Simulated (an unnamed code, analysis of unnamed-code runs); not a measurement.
**Does the charge change how Cu moves in Y4S3N2 (C2/m)?**

Aim: compare the barrier of one jump in Y4S3N2 (C2/m) across charge states. The case: Cu_i hop between interstitial places, in a cell of 54 host atoms with 1 Cu put in.

Calculated with analysis of the unnamed code runs 0.2.0; migration barriers of one hop by charge state from climbing-image bands, PBEsol; no image-charge correction, which largely cancels along a path.

### 1. Starting point

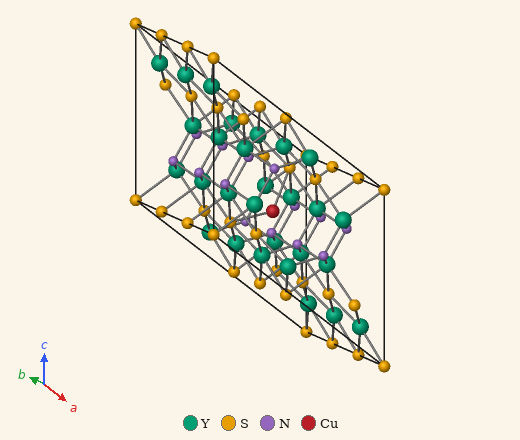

Start, viewed slightly off an axis; yttrium teal, sulfur orange, nitrogen purple, copper red. Some periodic images of atoms are drawn too.

The cell holds 55 atoms: 24 Y, 18 S, 12 N and 1 Cu. Its edges and angles: a = 12.778 Å, b = 11.374 Å, c = 9.763 Å, α = 90.0°, β = 128.5°, γ = 90.0°. It derives from Y4S3N2 (space group C2/m). Nearest the centre at fractional (0.000, 0.667, 0.500): Cu55 at 1.21 Å, S50 at 2.23 Å, S47 at 2.23 Å, Y37 at 3.27 Å, Y19 at 3.27 Å, Y40 at 3.27 Å, Y22 at 3.27 Å, N51 at 3.46 Å.

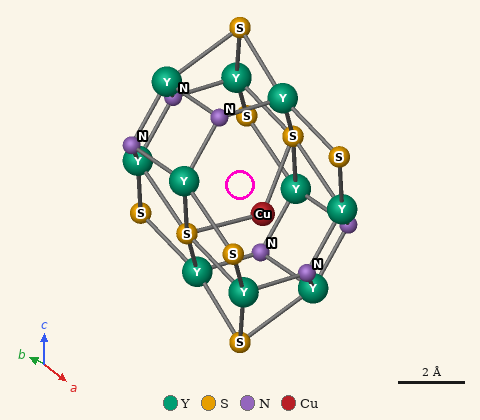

The atoms within 5 Å of the centre. A ring marks the middle of the ideal hop wherever no atom is near it.

As a file:

```xyz
55
Lattice="12.7781 0.0000 -0.0248 0.0000 11.3745 0.0000 -6.0606 0.0000 7.6537" Properties=species:S:1:pos:R:3 pbc="T T T"
Y    -0.6153    1.8957    4.9602
Y     5.7738    0.0000    4.9478
Y     0.9438    0.0000    2.6811
Y     7.3328    1.8957    2.6687
Y     4.6955    0.0000    1.0893
Y    11.0845    1.8957    1.0769
Y    -4.3670    1.8957    6.5520
Y     2.0220    0.0000    6.5396
S     0.0000    0.0000    0.0000
S     6.3891    1.8957   -0.0124
S    -2.5264    0.0000    5.9982
S     3.8626    1.8957    5.9858
S     2.8549    1.8957    1.6431
S     9.2440    0.0000    1.6307
N    -0.3467    1.8957    2.7567
N     6.0423    0.0000    2.7443
N     0.6752    0.0000    4.8846
N     7.0643    1.8957    4.8722
Y    -0.6153    5.6872    4.9602
Y     5.7738    3.7915    4.9478
Y     0.9438    3.7915    2.6811
Y     7.3328    5.6872    2.6687
Y     4.6955    3.7915    1.0893
Y    11.0845    5.6872    1.0769
Y    -4.3670    5.6872    6.5520
Y     2.0220    3.7915    6.5396
S     0.0000    3.7915    0.0000
S     6.3891    5.6872   -0.0124
S    -2.5264    3.7915    5.9982
S     3.8626    5.6872    5.9858
S     2.8549    5.6872    1.6431
S     9.2440    3.7915    1.6307
N    -0.3467    5.6872    2.7567
N     6.0423    3.7915    2.7443
N     0.6752    3.7915    4.8846
N     7.0643    5.6872    4.8722
Y    -0.6153    9.4787    4.9602
Y     5.7738    7.5830    4.9478
Y     0.9438    7.5830    2.6811
Y     7.3328    9.4787    2.6687
Y     4.6955    7.5830    1.0893
Y    11.0845    9.4787    1.0769
Y    -4.3670    9.4787    6.5520
Y     2.0220    7.5830    6.5396
S     0.0000    7.5830    0.0000
S     6.3891    9.4787   -0.0124
S    -2.5264    7.5830    5.9982
S     3.8626    9.4787    5.9858
S     2.8549    9.4787    1.6431
S     9.2440    7.5830    1.6307
N    -0.3467    9.4787    2.7567
N     6.0423    7.5830    2.7443
N     0.6752    7.5830    4.8846
N     7.0643    9.4787    4.8722
Cu   -1.8549    7.5830    3.5484
```

The cell's shortest repeat is 9.8 Å.

### 2. The bands

Climbing-image bands with the unnamed code at one point at (¼, ¼, ¼), on 1 × NVIDIA GB200 with 32 threads of Arm Neoverse V2, shared host:

| charge | moment (μB) | images | iterations | energies along the band (eV) | time |
| --- | --- | --- | --- | --- | --- |
| +1 | 0 | 5 | 8 | 0.00, 0.07, 0.13, 0.11, 0.14, 0.07, 0.00 | 17 s |
| 0 | 1 | 5 | 15 | 0.00, 0.04, 0.14, 0.11, 0.13, 0.07, 0.00 | 44 s |

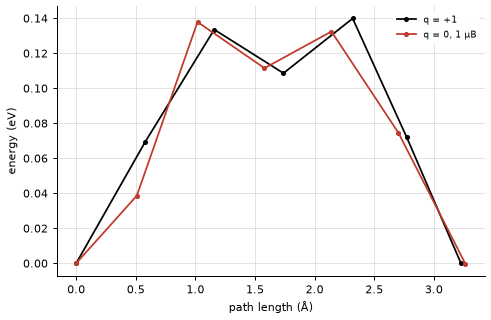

Energy along the path, by charge.

### 3. Barriers and rates

Arrhenius rates with an assumed prefactor of 1e13 per second. The hop rate by temperature:

| temperature (K) | charge +1 (1/s) | charge +0, moment 1 (1/s) |
| --- | --- | --- |
| 200 | 3.0e9 | 3.4e9 |
| 300 | 4.5e10 | 4.8e10 |
| 400 | 1.7e11 | 1.8e11 |
| 600 | 6.7e11 | 6.9e11 |
| 800 | 1.3e12 | 1.4e12 |
| 1000 | 2.0e12 | 2.0e12 |

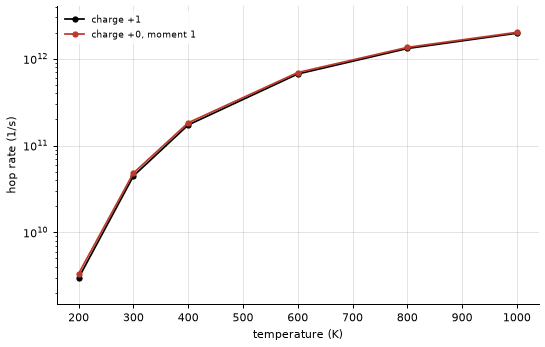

Hop rate, plotted against temperature.

### 4. Outcome

```json
{
  "barrier at charge plus 1": "0.14 eV",
  "barrier at charge 0, 1 μB": "0.14 eV"
}
```

In words: The barriers lie within 0.03 eV of each other, so the charge hardly changes this hop. No image-charge correction is applied. The order of the top as a saddle was not checked for all atoms, so a bent path could be lower. Limits: one k-point off the zone centre stands for the whole zone.

[Logs are printed without paths, hosts, clocks, repeated set-up lines and the standing remarks that a program may print on its own settings, such as how far it seeks lower states.]

[Hosts, paths, dates, database ids (printed as entryN), source tags and the programs' standing remarks are cut or masked in the printed files.]
